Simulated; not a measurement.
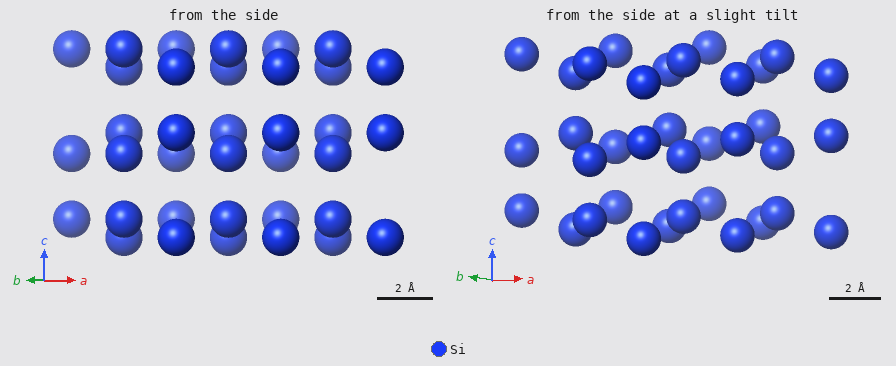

A spheres-only picture of a periodic slab, seen from the side and from the side at a slight tilt. The surface normal points up in side views; the vacuum is left out. 3×2 cells are drawn in the plane, with atoms at the edges repeated.

The cell holds 6 Si. The slab was cut from bulk Si (P6_3/mmc).

**What is the slab's thickness, atom centre to atom centre?**

About 7 Å from the lowest to the highest atom.

**Write the layer sequence, upper face first.**

Six planes: Si / Si / Si / Si / Si / Si.

**Which (hkl) is this?**

(0 0 1).

Setup: unnamed code, DFT r2SCAN, scalar-relativistic, plane waves, PAW; an energy cutoff of 500 eV, a 9×9×1 sampling of the Brillouin zone, Gaussian smearing of 0.05 eV, no spin polarisation.

**Estimate the work function for the two faces.**

4.69 eV on both faces.

The initial geometry was a structure listed in the Materials Project, from which a slab was cut. The atoms were relaxed in a fixed cell with DFT r2SCAN, scalar-relativistic, plane waves, PAW.

Cost: the r2SCAN relaxation behind this (6 atoms in its input) took 71 s of wall time on one thread of Intel Xeon at 2.7 GHz, with a peak memory of 1 GiB. The command was `dft run input.yaml --threads 1 --pin off --max-ram 2560MiB --backend cpu --events-out ev --progress --plain --runs-dir out`. The host was shared, and the program was a development build.
